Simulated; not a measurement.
# LaAg (Pm-3m): following an unstable mode, part 3 of 3

Wanted: the energy along a soft mode of LaAg (Pm-3m) and the structure at the end.

DFT PBEsol, scalar-relativistic, plane waves, PAW; PAW set soft_1.

So far. Step 5 (Energy along the mode, all amplitudes (two of the runs …): The lowest of the steps tried is at 0.32 Å, 4.89 meV/atom below the parent; the bottom of the well need not coincide with a step. Step 7 (The new phase in its own primitive cell): The largest force component left is 0.074 meV/Å and the pressure is -0.001 GPa, within the tolerances set. The cell now holds 25.84 Å³/atom. The relaxed cell has a, b, c = 7.378, 7.474, 3.749 Å (conventional setting).

**8. Modes of the new phase, k-mesh 8×8×12**

A relaxed structure may still be a saddle point, so its zone-centre modes are computed. No field response is asked, since the mesh shows no gap.

The input, input.yaml:

```yaml
crystal:
  lattice:
    - [3.6889148829, -3.7371284585, 0.0]
    - [3.6889148829, 3.7371284585, 0.0]
    - [0.0, 0.0, 3.7493675354]
  atoms:
    - { symbol: La, position: [0.2212158692, 0.2212158692, 0.5] }
    - { symbol: La, position: [0.7787841308, 0.7787841308, 0.5] }
    - { symbol: Ag, position: [0.2919011359, 0.7080988641, 0.0] }
    - { symbol: Ag, position: [0.7080988641, 0.2919011359, 0.0] }
kpoints:
  mp_grid: { grid: [8, 8, 12] }
hamiltonian:
  xc: pbesol
  pseudopotentials: { kind: paw, paw: { folder: soft_1 }, xc_functional: pbe }
scf:
  occupations: { method: methfessel_paxton, width: 0.2 }
output:
  eigenvalues: true
phonons:
  method: dfpt
```

Launch:

```
> dft run input.yaml --threads 4 --pin off --max-ram 10240MiB --backend cpu --events-out ev --progress --plain --runs-dir out
```

Numbers of over 12 decimals in the logs are rounded to 6 here.

What it wrote:

```text
zone centre: on kpoints.mp_grid the ground state, and the responses unless they are solved on pairs of k-points, stand on 238 of the mesh's 768 k-points, reduced under 2 symmetry operations, with k and −k counted as one. Each operation leaves every solved displacement unchanged or reverses it
[...]
Crystal: 4 atoms, lattice volume = 103.377 Å³
Basis set: ecut = 420 eV, 2045 PW (Γ), exchange–correlation on 72×72×54 points (8 copies of the dense FFT grid, shifted against one another)
Bands: 36, of which v1, the nominal top of the filled ones, is band 30 counted from 1 (29 counted from 0)
Symmetry: 8 space group operations
k-points: 238 of 768 (irreducible under 2 space group operations, time reversal used)
[...]
SCF iter   1: F=—  HF=-27379.956887 eV  |F-HF|=—  |Δ(HF+E_count)|=         —  Δρ=2.70e-1  dr2=1.34e2  ethr=3.10e-3  ⟨swp⟩=5.8  Hψ=104580  notcnv=0
[...]
SCF iter  14: F=-27368.475600 eV  HF=-27368.475600 eV  |F-HF|=7.28e-12  |Δ(HF+E_count)|=  1.46e-11  S|Δr|=    0.00e0  Δρ=2.48e-8  dr2=9.72e-13  ethr=1.00e-12  ⟨swp⟩=12.6  Hψ=59150  notcnv=0
SCF 1 converged in 14 iterations: F = -27368.475600 eV  dr2 = 9.72e-13
[...]
DFPT response loops at Γ: preconditioner auto → Kerker (q_TF=auto, 2.492 Å⁻¹) (partly filled bands, converged f_vac=0.000); β = 1.00, the filter's whole step (`scf.mixing.beta` (0.50) is not read by the response loops under this deck's `scf.mixing.preconditioner`; to damp them name `kerker` or `kerker_dos`, under which they read `scf.mixing.beta`, and type it under 1.00, their step now; both keys bind the ground state too); Broyden in place of MSR1
SCF converged after 14 iterations
[...]
Free energy (F): -27368.475600 eV
[...]
Internal energy: -27368.483527 eV  (E = F + TS)
E sigma→0 (E₀):  -27368.477582 eV
Entropy (-TS):   0.007928 eV (1.982 meV/atom)
Fermi energy:    13.671108 eV
[...]
--- Band table (eV; the first three rows and the last of 238) ---
  k-point 0: bands = [... 26 lower, 9.4254, 11.1131, 13.4903, 13.7262, 14.6101, 14.6542, 14.8732, 15.2498, ... 20 higher]
  k-point 1: bands = [... 26 lower, 9.4238, 11.1355, 13.4383, 13.7885, 14.4182, 14.6534, 14.7414, 15.2541, ... 20 higher]
  k-point 2: bands = [... 26 lower, 9.4184, 11.2076, 13.2153, 13.8349, 13.9248, 14.2353, 15.0454, 15.1603, ... 20 higher]
  k-point 237: bands = [... 26 lower, 10.8950, 11.0010, 13.6088, 14.5075, 14.5506, 14.6151, 14.6798, 15.2522, ... 20 higher]
--- Phonons (Γ-DFPT): 6 representative perturbations + reference, on 238 of 768 k-points (Σ response iterations 19) ---
  k mesh reduced under 2 symmetry operations, with k and −k counted as one. Each operation leaves every solved displacement unchanged or reverses it
  ASR residual: 1.580e-4 → 0.000e0 eV/Å²; symmetrization residual: 6.957e-6 eV/Å²
  ASR residual per site (eV/Å²): 1.02e-4 1.02e-4 1.58e-4 1.58e-4
  Γ frequencies (cm⁻¹): 0.00 0.00 0.00 32.21 55.96 60.15 79.76 101.08 105.06 105.34 106.45 107.23
  non-analytic LO–TO correction: not included (Born effective charges unavailable; polar crystals: no LO–TO splitting at Γ)
```

It took 2.8 min on 4 threads of Arm Neoverse V2, shared host; peak memory 3.3 GiB; 11 min of CPU time.

Numbers from this step:

- sum-rule residual before enforcement: 1.58e-4 eV/Å²
- point group: mmm
- highest optical mode at the zone centre (no LO-TO term): 107.2 cm⁻¹
- lowest optical zone-centre mode: 32.21 cm⁻¹

Patterns of degenerate modes are one choice out of their space. Modes at Γ, with each element's share of the kinetic energy:

```
mode  frequency (cm⁻¹)  symmetry  La %  Ag %
   1               0.0  acoustic    56    44
   2               0.0  acoustic    56    44
   3               0.0  acoustic    56    44
   4              32.2       B1g    31    69
   5              56.0       B2g   100     0
   6              60.1        Ag    42    58
   7              79.8       B3g     0   100
   8             101.1       B2u    44    56
   9             105.1       B1g    69    31
  10             105.3       B1u    44    56
  11             106.5        Ag    58    42
  12             107.2       B3u    44    56
```

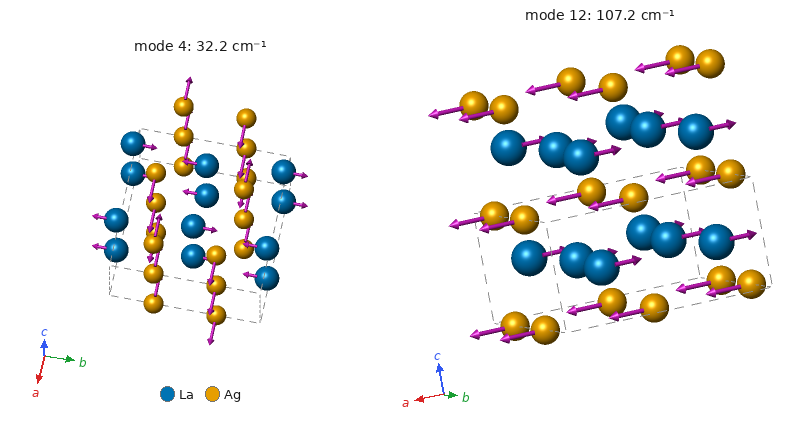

Displacement patterns of modes 4 and 12 at Γ; arrows are exaggerated. 1×1×2 conventional cells are drawn. Some periodic images of atoms are drawn too.

Before it was imposed, the acoustic sum rule was missed by 1.6e-4 eV/Å². Small misses are needed for a sound result but don't prove that mesh and cutoff are converged. The lowest optical mode is real, 32.2 cm⁻¹.

**9. Summary of results**

| Item | Value |
| --- | --- |
| unstable mode of the parent | q = (0, -0.5, -0.5), 23i cm⁻¹ |
| depth at the lowest point sampled | 4.89 meV/atom |
| largest atomic shift at that point | 0.32 Å |
| space group reached (within 0.01 Å) | Cmmm |
| energy gained over the parent (first relaxation, on the mesh of the frozen mode) | 7.48 meV/atom |
| volume per atom, phase reached | 25.8 Å³ |
| lowest optical zone-centre mode, phase reached | 32.2 cm⁻¹ |
| highest optical mode at the zone centre (no LO-TO term), phase reached | 107 cm⁻¹ |

**Reading.** Along this mode the structure falls into Cmmm, 7.48 meV/atom below the parent. At the parent's cell the well is 4.893 meV/atom deep on the steps tried, with its lowest point at a shift of 0.32 Å. Relaxing atoms and cell changes the gain by +2.59 meV/atom against the lowest step (energies at zero smearing). The new phase has no imaginary mode at the zone centre of its cell; other wavevectors were not checked. Of the 3 patterns followed to their end from this parent, this one ends 7.76 meV/atom above the lowest, Pmma. Each path keeps the symmetry of its pattern, so a lower phase may lie along a pattern not tried. With no gap, or one that is small against the smearing, the frequencies hang on the k mesh and the smearing, most of all near Kohn anomalies. Spin-orbit coupling is left out, which can matter for the heavy elements here. The PAW files were made for PBE and serve the other functionals too. A phonon run warned that its eigensolver left some bands unconverged in a pass.

[Logs are printed without paths, hosts, clocks, repeated set-up lines and the standing remarks that a program may print on its own settings, such as how far it seeks lower states.]

[Hosts, paths, dates, database ids (printed as entryN), source tags and the programs' standing remarks are cut or masked in the printed files.]
